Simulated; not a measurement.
**What do other settings change for liquid ZrO2 at 3073 K (114 atoms)?**

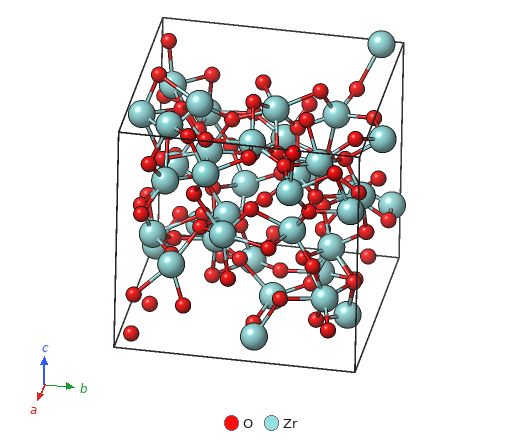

The cell (oxygen red, zirconium light teal). Bonds to atoms that aren't drawn are left out. Some periodic images of atoms are drawn too.

Density of this cell: 4.70 g/cm³. The cell holds 114 atoms: 76 O and 38 Zr. Its edges and angles: a = 11.827 Å, b = 11.827 Å, c = 11.827 Å, α = 90.0°, β = 90.0°, γ = 90.0°. 114 atoms (76 O, 38 Zr) placed at random at 4.46 g/cm³, melted at 4500 K for 20 ps at fixed volume with the Morse and Coulomb pair potential with partial charges (Pedone, Malavasi, Menziani, Cormack and Segre, J. Phys. Chem. B 110, 11780 (2006)). Snapshot at the end of a hold of 20 ps at 3073 K and zero pressure.

Geometry: as built.

Reference run: Kohn-Sham DFT, PBE, PAW (set soft_1), plane waves, cutoff 420 eV, k-mesh 2×2×2, fermi-dirac smearing of 0.025 eV.

- r.m.s. force component: 1.422 eV/Å
- pressure: -9.625 GPa
- gap (highest filled to lowest empty level): 1.46 eV
- SCF cycles: 16
- time: 4.5 s on 1 × NVIDIA GB200 with 32 threads of Arm Neoverse V2, shared host

**Question.** The cell is repeated and solved at Γ. How do error, time and memory go?
- plane waves, 114 atoms (1×1×1)
- support functions, 114 atoms (1×1×1)
- plane waves, 912 atoms (2×2×2)
- support functions, 912 atoms (2×2×2)
- truncated density matrix, 912 atoms (2×2×2)
- support functions, 3078 atoms (3×3×3)
- truncated density matrix, 3078 atoms (3×3×3)

Differences are against the typed cell on a 2×2×2 mesh, which samples like Γ on 912 atoms (r.m.s. force component 1.42 eV/Å, gap 1.46 eV). Every repeated cell is solved at Γ, and forces are averaged over the copies of each atom. Hardware: 1 × NVIDIA GB200 with 32 threads of Arm Neoverse V2, shared host.

```csv
atoms,repeats,basis,"Δ force, r.m.s. (meV/Å)",Δ energy (meV/atom),less plane waves of the same size (meV/atom),gap (eV),spread among copies (meV/Å),SCF cycles,time,host memory (GiB),planned on the GPU (GiB)
114,1×1×1,plane waves,8.63,0.372,-,1.49,-,16,1.5 s,1.2,5.1
114,1×1×1,support functions,8.70,-2.51,-2.9,1.49,-,14,4 s,1.1,5.3
912,2×2×2,plane waves,0.009,0,-,1.46,0,18,35 s,2.7,75
912,2×2×2,support functions,0.688,-2.95,-2.9,1.46,0.016,24,33 s,3.3,30
912,2×2×2,truncated density matrix,0.683,-2.94,-2.9,-,0.008,22,26 s,3.2,31
3078,3×3×3,support functions,0.697,-2.87,-,1.47,0.10,26,3.8 min,8.0,68
3078,3×3×3,truncated density matrix,0.69,-2.86,-,-,0.094,24,1.9 min,13,72
```

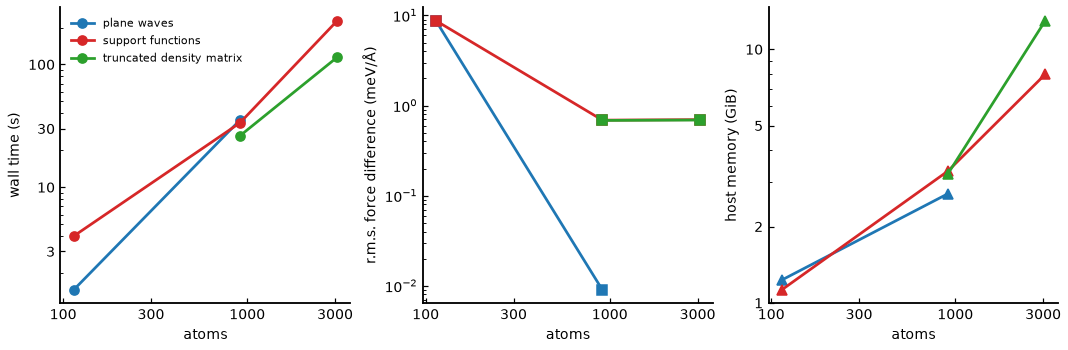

Time, error and memory against the number of atoms.

Repeating the cell at Γ samples more k-points: in plane waves the energy difference from the dense mesh goes from 0.372 meV/atom at 114 atoms to 0 at 912, and the force difference from 8.6 to 0.009 meV/Å; the gap goes from 1.49 to 1.46 eV. With plane waves, the time grows as the 1.5 power of the atom count between the two largest sizes, 114 and 912 atoms. The smaller run is short enough for fixed overheads to flatten this slope. With support functions, the time grows as the 1.6 power of the atom count between the two largest sizes, 912 and 3078 atoms. With the truncated density matrix, the time grows as the 1.2 power of the atom count between the two largest sizes, 912 and 3078 atoms. At 3078 atoms truncation (run in mixed precision) changes the energy by +0.0077 meV/atom and takes 0.50 times the time of the full density matrix. At equal size the support functions lie 2.9 meV/atom below plane waves, likely because their grid holds more waves than 420 eV; no run tests this. Support functions take 2.7 times the time of plane waves at 114 atoms and 0.95 times at 912, so the crossover lies within the series. The truncated run is already faster than plane waves at 912 atoms (0.75 times their time). Each time is a single run, so ratios and crossover are rough. At the largest size the support functions' forces differ from the reference by 0.049 % of the r.m.s. force, which holds the difference of sampling between the two as well as that of the basis. In some support-function runs the search for missed states was left out or partial.

[Logs are printed without paths, hosts, clocks, repeated set-up lines and the standing remarks that a program may print on its own settings, such as how far it seeks lower states.]

[Hosts, paths, dates, database ids (printed as entryN), source tags and the programs' standing remarks are cut or masked in the printed files.]
